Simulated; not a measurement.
# The substitutional impurity Sc_C in C (Fd-3m) at charge −1

One charge state (−1) of a substitutional impurity in C (Fd-3m), run in a cell of 128 host atoms with 1 C taken out and 1 Sc put in.

Method: plane-wave PAW DFT, PBEsol; relaxation and single points of a defect supercell at fixed charge in a uniform background.

## 1. The structure

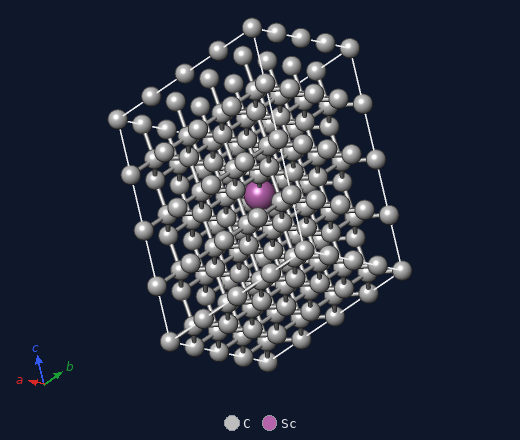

The starting structure, seen slightly off an axis (carbon light grey, scandium purple). Bonds to atoms that aren't drawn are left out. Some periodic images of atoms are drawn too.

The cell holds 128 atoms: 127 C and 1 Sc. Cell: a = 10.052 Å, b = 10.052 Å, c = 10.052 Å, α = 60.0°, β = 60.0°, γ = 60.0°. It derives from C (space group Fd-3m). Nearest the centre at fractional (0.500, 0.500, 0.500): Sc85 at 0.00 Å, C86 at 1.54 Å, C54 at 1.54 Å, C78 at 1.54 Å, C84 at 1.54 Å, C53 at 2.51 Å, C55 at 2.51 Å, C83 at 2.51 Å. The cell carries charge −1.

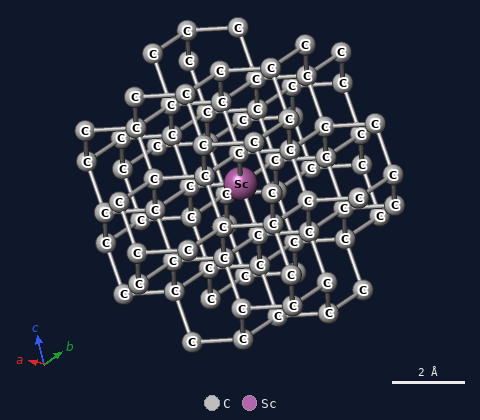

The atoms within 5 Å of the centre.

Screening for the image-charge correction: ε∞ = 5.87, ε0 = 5.87, from a response run on this crystal (DFPT, PBEsol) at that run's own cell.

The cell's shortest repeat is 10.1 Å.

## 2. Geometry, PBEsol

Each atom starts 0.05 Å or so off its site in a random direction: a symmetric start keeps its symmetry, and would miss off-centre moves and Jahn–Teller distortions. Forces are taken at one point at (¼, ¼, ¼). The cell holds 1 electron more than the neutral one, with a uniform background that keeps it neutral on the whole.

Contents of qm1.relax/input.yaml:

```yaml
crystal:
  lattice:
    - [0.0, 7.10752372, 7.10752372]
    - [7.10752372, 0.0, 7.10752372]
    - [7.10752372, 7.10752372, 0.0]
  atoms:
    - { symbol: C, position: [0.0, 0.0, 0.0] }
    - { symbol: C, position: [0.0625, 0.0625, 0.0625] }
[... 19 atom lines left out ...]
    - { symbol: C, position: [0.0625, 0.5625, 0.5625] }
[... 1 atom line left out ...]
    - { symbol: C, position: [0.0625, 0.5625, 0.8125] }
[... 21 atom lines left out ...]
    - { symbol: C, position: [0.3125, 0.3125, 0.5625] }
    - { symbol: C, position: [0.25, 0.25, 0.75] }
    - { symbol: C, position: [0.3125, 0.3125, 0.8125] }
[... 3 atom lines left out ...]
    - { symbol: C, position: [0.3125, 0.5625, 0.3125] }
    - { symbol: C, position: [0.25, 0.5, 0.5] }
    - { symbol: C, position: [0.3125, 0.5625, 0.5625] }
    - { symbol: C, position: [0.25, 0.5, 0.75] }
    - { symbol: C, position: [0.3125, 0.5625, 0.8125] }
[... 2 atom lines left out ...]
    - { symbol: C, position: [0.25, 0.75, 0.25] }
    - { symbol: C, position: [0.3125, 0.8125, 0.3125] }
    - { symbol: C, position: [0.25, 0.75, 0.5] }
    - { symbol: C, position: [0.3125, 0.8125, 0.5625] }
    - { symbol: C, position: [0.25, 0.75, 0.75] }
[... 6 atom lines left out ...]
    - { symbol: C, position: [0.5625, 0.0625, 0.5625] }
[... 1 atom line left out ...]
    - { symbol: C, position: [0.5625, 0.0625, 0.8125] }
[... 3 atom lines left out ...]
    - { symbol: C, position: [0.5625, 0.3125, 0.3125] }
    - { symbol: C, position: [0.5, 0.25, 0.5] }
    - { symbol: C, position: [0.5625, 0.3125, 0.5625] }
    - { symbol: C, position: [0.5, 0.25, 0.75] }
    - { symbol: C, position: [0.5625, 0.3125, 0.8125] }
[... 1 atom line left out ...]
    - { symbol: C, position: [0.5625, 0.5625, 0.0625] }
    - { symbol: C, position: [0.5, 0.5, 0.25] }
    - { symbol: C, position: [0.5625, 0.5625, 0.3125] }
    - { symbol: Sc, position: [0.5, 0.5, 0.5] }
    - { symbol: C, position: [0.5625, 0.5625, 0.5625] }
    - { symbol: C, position: [0.5, 0.5, 0.75] }
    - { symbol: C, position: [0.5625, 0.5625, 0.8125] }
[... 1 atom line left out ...]
    - { symbol: C, position: [0.5625, 0.8125, 0.0625] }
    - { symbol: C, position: [0.5, 0.75, 0.25] }
    - { symbol: C, position: [0.5625, 0.8125, 0.3125] }
    - { symbol: C, position: [0.5, 0.75, 0.5] }
    - { symbol: C, position: [0.5625, 0.8125, 0.5625] }
[... 7 atom lines left out ...]
    - { symbol: C, position: [0.8125, 0.0625, 0.5625] }
[... 4 atom lines left out ...]
    - { symbol: C, position: [0.75, 0.25, 0.25] }
    - { symbol: C, position: [0.8125, 0.3125, 0.3125] }
    - { symbol: C, position: [0.75, 0.25, 0.5] }
    - { symbol: C, position: [0.8125, 0.3125, 0.5625] }
    - { symbol: C, position: [0.75, 0.25, 0.75] }
[... 2 atom lines left out ...]
    - { symbol: C, position: [0.8125, 0.5625, 0.0625] }
    - { symbol: C, position: [0.75, 0.5, 0.25] }
    - { symbol: C, position: [0.8125, 0.5625, 0.3125] }
    - { symbol: C, position: [0.75, 0.5, 0.5] }
[... 5 atom lines left out ...]
    - { symbol: C, position: [0.75, 0.75, 0.25] }
[... 4 atom lines left out ...]
    - { symbol: C, position: [0.8125, 0.8125, 0.8125] }
  host:
    repeats: [4, 4, 4]
    atoms:
      - { symbol: C, position: [0.0, 0.0, 0.0] }
      - { symbol: C, position: [0.25, 0.25, 0.25] }
total_charge: -1
basis:
  ecutwfc: 420
  xc_grid: 2
hamiltonian:
  xc: pbesol
  pseudopotentials: { kind: paw, paw: { folder: soft_1 }, xc_functional: pbe }
kpoints:
  mp_grid: { grid: [1, 1, 1], shift: [0.25, 0.25, 0.25] }
scf:
  occupations: { method: fixed }
  max_iter: 60
output:
  forces: true
  charged_corrections:
    epsilon: 5.87
    static_epsilon: 5.87
    defect_position: [0.5, 0.5, 0.5]
relax:
  f_tol: 0.02
  max_steps: 80
  random_displacement: { amplitude: 0.05, seed: 942 }
checkpoint:
  write: "../qm1.relax.run"
  compress: false
  write_wavefunctions: true
  write_every: 100000
```

The run is started by

```bash
dft run input.yaml --threads 4 --pin off --max-ram 15073MiB --backend cpu --events-out ev --progress --plain --runs-dir out
```

Numbers of over 12 decimals in the logs are rounded to 6 here.

The program printed:

```text
[... repeated set-up lines and file paths are left out, and long positions are rounded to six places ...]
Engine: dft, aarch64-unknown-linux-gnu
Pseudopotentials: kind: paw
Pseudopotential: C, paw, valence charge 4, recommended cutoff 420 eV (normal), soft_1/C.paw
Pseudopotential: Sc, paw, valence charge 11, recommended cutoff 420 eV (normal), soft_1/Sc.paw
Functional definition: PBEsol
  exchange = pbesol_x
  correlation = pbesol_c
Crystal: 128 atoms, lattice volume = 718.100 Å³
Basis set: ecut = 420 eV, 14163 PW (Γ), exchange–correlation on 144×144×144 points (8 copies of the dense FFT grid, shifted against one another)
Bands: 388, of which v1, the nominal top of the filled ones, is band 260 counted from 1 (259 counted from 0)
Symmetry: 1 space group operations
k-points: 1
Non-local potential: C, projectors of the file, l = 0: 2, l = 1: 2, l = 2: 1
Non-local potential: Sc, projectors of the file, l = 0: 3, l = 1: 2, l = 2: 3, l = 3: 1
PAW form: soft (Blöchl's): semilocal exchange-correlation on the pseudo side does not see the compensation charge
PAW frozen core: C, regenerated for the run's functional, and the local potential with it (the file was generated under x = pbe(κ = 0.804, μ = 0.219515), c = pbe(β = 0.066725))
PAW frozen core: Sc, regenerated for the run's functional, and the local potential with it (the file was generated under x = pbe(κ = 0.804, μ = 0.219515), c = pbe(β = 0.066725))
PAW one-centre angular grid: C, 110 points (default); XC on 64 Gauss nodes
PAW one-centre angular grid: Sc, 590 points (default); XC on 64 Gauss nodes
Initial density: superposition of atomic densities (chi_scale 0.1, normalization cell, long waves kept (reshape's long-wave potential 0.28 eV rms))
Initial wavefunctions: pseudopotential atomic-orbital guess
Functional: x = pbesol(κ = 0.804, μ = 0.123457), c = pbesol(β = 0.046)
SCF iter   1: F=—  HF=-33459.922819 eV  |F-HF|=—  |Δ(HF+E_count)|=         —  Δρ=1.76e-1  dr2=4.14e2  ethr=3.10e-3  ⟨swp⟩=4.0  Hψ=1306  notcnv=0  defer=126
preconditioner: auto → Resta (q_TF=auto, 2.585 Å⁻¹)  ε∞=4.4  [insulator: Δε(μ)=0.248 eV  Ē_g=16.974 eV  n_scr=180 (ndim 8)  ℏωp=31.4 eV  f_vac=0.000  ε∞_Penn≈4.4]
SCF iter   2: F=—  HF=-33404.353507 eV  |F-HF|=—  |Δ(HF+E_count)|=    5.56e1  Δρ=9.68e-2  dr2=6.48e1  ethr=3.10e-3  ⟨swp⟩=4.0  Hψ=685  notcnv=0  defer=123
SCF iter   3: F=—  HF=-33390.291368 eV  |F-HF|=—  |Δ(HF+E_count)|=    1.41e1  Δρ=5.02e-2  dr2=1.30e1  ethr=3.10e-3  ⟨swp⟩=3.0  Hψ=666  notcnv=0  defer=121
SCF iter   4: F=—  HF=-33385.867136 eV  |F-HF|=—  |Δ(HF+E_count)|=    4.42e0  Δρ=1.15e-2  dr2=1.01e0  ethr=2.50e-3  ⟨swp⟩=2.0  Hψ=658  notcnv=0  defer=126
SCF iter   5: F=—  HF=-33385.671179 eV  |F-HF|=—  |Δ(HF+E_count)|=   1.96e-1  Δρ=4.45e-3  dr2=1.78e-1  ethr=1.94e-4  ⟨swp⟩=2.0  Hψ=657  notcnv=0  defer=126
SCF iter   6: F=—  HF=-33385.656816 eV  |F-HF|=—  |Δ(HF+E_count)|=   1.44e-2  Δρ=1.23e-3  dr2=1.31e-2  ethr=3.41e-5  ⟨swp⟩=4.0  Hψ=538  notcnv=0  defer=126
SCF iter   7: F=—  HF=-33385.656139 eV  |F-HF|=—  |Δ(HF+E_count)|=   6.77e-4  Δρ=2.61e-4  dr2=5.53e-4  ethr=2.53e-6  ⟨swp⟩=2.0  Hψ=658  notcnv=0  defer=126
SCF iter   8: F=—  HF=-33385.655353 eV  |F-HF|=—  |Δ(HF+E_count)|=   7.86e-4  Δρ=5.60e-5  dr2=1.79e-5  ethr=1.06e-7  ⟨swp⟩=3.0  Hψ=534  notcnv=0  defer=126
SCF iter   9: F=-33385.655350 eV  HF=-33385.655351 eV  |F-HF|=1.05e-6  |Δ(HF+E_count)|=   1.99e-6  Δρ=1.62e-5  dr2=1.71e-6  ethr=1.92e-9  ⟨swp⟩=5.0  Hψ=959  notcnv=0
SCF 1 converged in 9 iterations: F = -33385.655350 eV  dr2 = 1.71e-6
  greatest PAW one-centre occupation: 0.998 electrons in one spin orbital (limit 2), on the Sc atom at site 84 (counted from 0), in its partial waves of l = 0
relax step   1: F+E_penalty+E_count = -33385.65534997 eV  Δ(F+E_penalty+E_count) = +0.000e0 eV  max|allowed force component| = 1.735e1 eV/Å  Δτ_max = 0.0000 Å  (9 SCF iters, dr2 threshold 1.00e-5 eV, accepted)
[... the SCF cycles and remarks between the steps are left out from here to the last step ...]
relax step   2: F+E_penalty+E_count = -33401.67171535 eV  Δ(F+E_penalty+E_count) = -1.602e1 eV  max|allowed force component| = 9.050e0 eV/Å  Δτ_max = 0.1762 Å  (5 SCF iters, dr2 threshold 1.00e-4 eV, accepted)
relax step   3: F+E_penalty+E_count = -33407.09682853 eV  Δ(F+E_penalty+E_count) = -5.425e0 eV  max|allowed force component| = 3.264e0 eV/Å  Δτ_max = 0.2000 Å  (6 SCF iters, dr2 threshold 1.00e-4 eV, accepted)
relax step   4: F+E_penalty+E_count = -33407.58988552 eV  Δ(F+E_penalty+E_count) = -4.931e-1 eV  max|allowed force component| = 2.960e-1 eV/Å  Δτ_max = 0.2000 Å  (5 SCF iters, dr2 threshold 1.00e-4 eV, accepted)
relax step   5: F+E_penalty+E_count = -33407.57401505 eV  Δ(F+E_penalty+E_count) = +1.587e-2 eV  max|allowed force component| = 1.205e0 eV/Å  Δτ_max = 0.2000 Å  (6 SCF iters, dr2 threshold 5.48e-6 eV, rejected (line search))
relax step   6: F+E_penalty+E_count = -33407.63534489 eV  Δ(F+E_penalty+E_count) = -4.546e-2 eV  max|allowed force component| = 3.053e-1 eV/Å  Δτ_max = 0.0830 Å  (7 SCF iters, accepted)
relax step   7: F+E_penalty+E_count = -33407.64919078 eV  Δ(F+E_penalty+E_count) = -1.385e-2 eV  max|allowed force component| = 4.180e-1 eV/Å  Δτ_max = 0.1000 Å  (6 SCF iters, dr2 threshold 5.82e-6 eV, accepted)
relax step   8: F+E_penalty+E_count = -33407.69056654 eV  Δ(F+E_penalty+E_count) = -4.138e-2 eV  max|allowed force component| = 2.458e-1 eV/Å  Δτ_max = 0.1500 Å  (5 SCF iters, dr2 threshold 1.00e-4 eV, accepted)
relax step   9: F+E_penalty+E_count = -33407.60828537 eV  Δ(F+E_penalty+E_count) = +8.228e-2 eV  max|allowed force component| = 1.160e0 eV/Å  Δτ_max = 0.1950 Å  (6 SCF iters, dr2 threshold 2.09e-5 eV, rejected (line search))
relax step  10: F+E_penalty+E_count = -33407.68454215 eV  Δ(F+E_penalty+E_count) = +6.024e-3 eV  max|allowed force component| = 5.554e-1 eV/Å  Δτ_max = 0.0975 Å  (7 SCF iters, rejected (line search))
relax step  11: F+E_penalty+E_count = -33407.70685900 eV  Δ(F+E_penalty+E_count) = -1.629e-2 eV  max|allowed force component| = 1.221e-1 eV/Å  Δτ_max = 0.0476 Å  (7 SCF iters, accepted)
relax step  12: F+E_penalty+E_count = -33407.71086833 eV  Δ(F+E_penalty+E_count) = -4.009e-3 eV  max|allowed force component| = 2.900e-2 eV/Å  Δτ_max = 0.0328 Å  (5 SCF iters, dr2 threshold 3.68e-6 eV, accepted)
SCF iter   1: F=—  HF=-33407.711769 eV  |F-HF|=—  |Δ(HF+E_count)|=         —  Δρ=2.28e-4  dr2=3.22e-4  ethr=1.00e-6  ⟨swp⟩=4.0  Hψ=733  notcnv=0  defer=126
SCF iter   2: F=—  HF=-33407.711657 eV  |F-HF|=—  |Δ(HF+E_count)|=   1.12e-4  Δρ=1.04e-4  dr2=4.54e-5  ethr=6.18e-8  ⟨swp⟩=2.0  Hψ=655  notcnv=0  defer=122
SCF iter   3: F=—  HF=-33407.710964 eV  |F-HF|=—  |Δ(HF+E_count)|=   6.93e-4  Δρ=2.37e-5  dr2=2.36e-6  ethr=8.74e-9  ⟨swp⟩=2.0  Hψ=526  notcnv=0  defer=122
SCF iter   4: F=—  HF=-33407.710964 eV  |F-HF|=—  |Δ(HF+E_count)|=   4.62e-7  Δρ=5.51e-6  dr2=1.80e-7  ethr=4.54e-10  ⟨swp⟩=3.0  Hψ=530  notcnv=0  defer=122
SCF iter   5: F=-33407.710964 eV  HF=-33407.710964 eV  |F-HF|=5.60e-10  |Δ(HF+E_count)|=   2.58e-8  Δρ=1.52e-6  dr2=9.84e-9  ethr=1.92e-11  ⟨swp⟩=4.0  Hψ=961  notcnv=0
SCF 13 converged in 5 iterations: F = -33407.710964 eV  dr2 = 9.84e-9
relax step  13: F+E_penalty+E_count = -33407.71096356 eV  Δ(F+E_penalty+E_count) = -9.523e-5 eV  max|allowed force component| = 1.390e-2 eV/Å  Δτ_max = 0.0028 Å  (5 SCF iters, accepted)
NSCF: frozen V_eff on 1 k-points
the band table was solved once a step of the walk had ended and its energy, with any forces and stress, was formed, with the checks that follow a solve (1789 applications of the Hamiltonian). They found nothing against the state; [...]
SCF converged after 5 iterations
Free energy (F): -33407.710964 eV
Harris-Foulkes:  -33407.710964 eV  (|F-HF|=5.60e-10)
Internal energy: -33407.710964 eV  (E = F + TS)
E sigma→0 (E₀):  -33407.710964 eV
Fermi energy:    15.109526 eV
--- Per-component energies (eV) ---
  E_band       = 2299.249416
  E_kinetic    = 11749.442637
  E_local      = -7633.150299  (includes V_loc(G=0)·N_el)
  E_nonlocal   = 3071.664224
  E_hartree    = 1949.846021
  E_xc         = -6143.273528
  E_vxc        = -7612.810621  (∫ρ·V_xc dr)
  E_paw        = -13178.444464  (= ΣΔE_a)
  E_vpaw       = -1175.592091  (= ΣTr[D̂ρ^β])
  E_aug_tail   = 0.002638  (compensation charges beyond the density's cutoff)
  E_ewald      = -23226.606978
  E_core_change = 2.808787  (= ΣΔE_core)
  E_smearing   = -0.000000  (= −TS)
  E_closure    = -0.000000  (closes the sum)
  E_deformation_potential = -22.210637  (in the stress; not in F)
  Σ components = -33407.710964   (vs F -33407.710964, Δ=0.00e0)
--- Forces (eV/Å), atoms counted from 1 ---
  atom   1  C     -0.00290757    -0.00500947    -0.00467660
  atom   2  C      0.00134433     0.00512095     0.00259637
  [... 50 atoms left out ...]
  atom  53  C      0.00351173     0.00458279     0.00473247
  atom  54  C     -0.00516938    -0.00045057    -0.00165132
  atom  55  C     -0.00144258     0.00035865     0.00083921
  [... 5 atoms left out ...]
  atom  61  C     -0.00121657     0.00062349     0.00111477
  [... 16 atoms left out ...]
  atom  78  C      0.00162886    -0.00613817     0.00067056
  atom  79  C     -0.00149501    -0.00092218    -0.00060442
  [... 4 atoms left out ...]
  atom  84  C     -0.00378272    -0.00254771    -0.00610143
  atom  85  Sc    -0.00342443     0.00095653    -0.00126553
  atom  86  C      0.00084573    -0.00123614     0.00233385
  atom  87  C     -0.00246429    -0.00274242    -0.00059077
  [... 41 atoms left out ...]
  max |Σ_I F_I| component: 1.72e-5 eV/Å
--- Charged-cell corrections in eV (Makov–Payne, q = -1.000 e, ε = 5.870) ---
  F (periodic)     = -33407.710964  (uncorrected; the corrections below are reported, never added to it)
  E_corr1          = +0.395605  (monopole, q²α_M/2εL)
  F Makov-Payne    = -33407.315359  (F + E_corr1; no measured alignment; for a localised charge, not one spread in a band: unchecked)
  no potential alignment in this run, which stands beside a crystal: run the host's input off dft write-host-input, and read the two finished runs by dft place-levels (neither reads a slab, a wire or a sheet, whose cell leaves a vacuum)
--- Band table (eV) ---
  k-point 0: bands = ["-31.1743", "-10.7824", "-10.7821", "-10.6272", [... 380 left out ...] "24.5650", "24.5651", "24.6008", "24.6509"]
--- Relaxed structure (13 steps of the walk, 10 accepted, 0 SCFs on fresh bases) ---
  F+E_penalty+E_count = -33407.71096356 eV   max|allowed force component| = 1.390e-2 eV/Å
  atoms:
    - { symbol: C, position: [0.000673, -0.000201, 0.000562] }
    - { symbol: C, position: [0.063221, 0.062356, 0.063116] }
    [... 50 atoms left out ...]
    - { symbol: C, position: [0.241361, 0.503709, 0.504470] }
    - { symbol: C, position: [0.265339, 0.581552, 0.582312] }
    - { symbol: C, position: [0.242978, 0.501798, 0.755808] }
    [... 5 atoms left out ...]
    - { symbol: C, position: [0.242978, 0.755045, 0.502560] }
    [... 16 atoms left out ...]
    - { symbol: C, position: [0.582417, 0.264471, 0.582309] }
    - { symbol: C, position: [0.502672, 0.242107, 0.755806] }
    [... 4 atoms left out ...]
    - { symbol: C, position: [0.582411, 0.581542, 0.265264] }
    - { symbol: Sc, position: [0.484038, 0.483185, 0.483963] }
    - { symbol: C, position: [0.567753, 0.566880, 0.567649] }
    - { symbol: C, position: [0.501075, 0.500202, 0.749614] }
    [... 41 atoms left out ...]
```

Wall time 2.9 min (4 threads of Arm Neoverse V2, shared host); peak memory 1.9 GiB.

The steps of the relaxation:

```csv
step,energy less that of the first step (eV),largest force component (eV/Å)
1,0.0000,17.3490
2,-16.0164,9.0502
3,-21.4415,3.2636
4,-21.9345,0.2960
5,-21.9187,1.2046
6,-21.9800,0.3053
7,-21.9938,0.4180
8,-22.0352,0.2458
9,-21.9529,1.1597
10,-22.0292,0.5554
11,-22.0515,0.1221
12,-22.0555,0.0290
13,-22.0556,0.0139
```

Relaxation steps 5, 9, 10 were tried and not accepted.

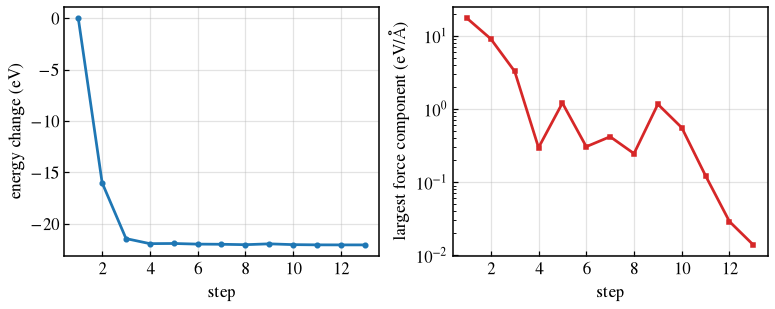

Energy and largest force along the relaxation.

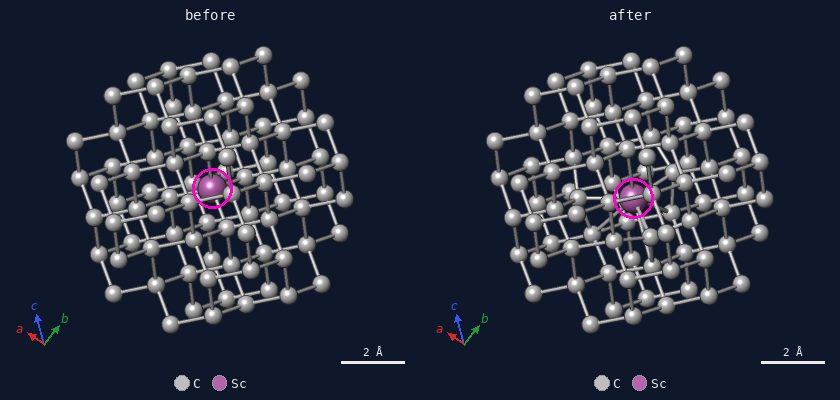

Before and after: the atoms that start within 5 Å of the centre. Sc85, which moves most, is ringed if it is among them.

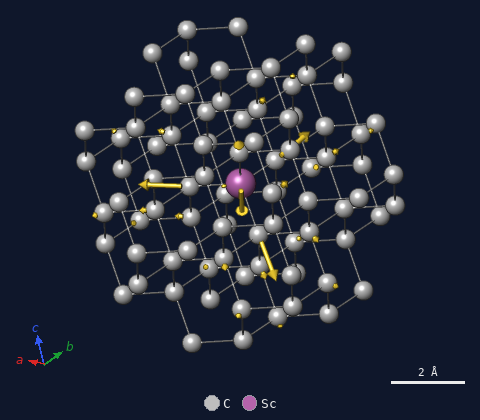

Displacements in the relaxation from the typed sites near the centre, exaggerated, the mean shift taken out; the longest in the cell stands for 0.40 Å.

The atoms that moved most (Å, from the sites as typed, ahead of the random displacement, the mean shift of all atoms taken out):

```csv
atom,dx,dy,dz,length
Sc85,-0.233,-0.233,-0.233,0.404
C54,0.277,-0.200,-0.200,0.396
C78,-0.200,0.276,-0.200,0.396
C84,-0.200,-0.200,0.276,0.396
C86,0.068,0.068,0.068,0.118
C83,-0.036,-0.036,0.058,0.077
C53,0.058,-0.036,-0.035,0.077
C77,-0.035,0.058,-0.035,0.077
```

The largest force component ends at 0.0139 eV/Å, within the tolerance of 0.02 eV/Å. The energy fell by 22.06 eV, counted from the randomly displaced start.

Neighbours of Sc85 at the end:

```csv
atom,distance (Å)
C54,1.849
C84,1.849
C78,1.849
C86,2.061
C53,2.252
C77,2.252
C83,2.252
C46,2.589
C76,2.590
C52,2.590
C55,2.610
C61,2.610
C79,2.610
C109,2.610
C91,2.610
C115,2.610
```

(Part 1 of 2 ends here.)

[Logs are printed without paths, hosts, clocks, repeated set-up lines and the standing remarks that a program may print on its own settings, such as how far it seeks lower states.]

[Hosts, paths, dates, database ids (printed as entryN), source tags and the programs' standing remarks are cut or masked in the printed files.]

[A defect's name tells the site on which it was built; relaxed atoms can leave that site.]

[For some hosts the program warned that the k-mesh of the response run may be too coarse for force constants and the static dielectric constant; such warnings are not shown here.]
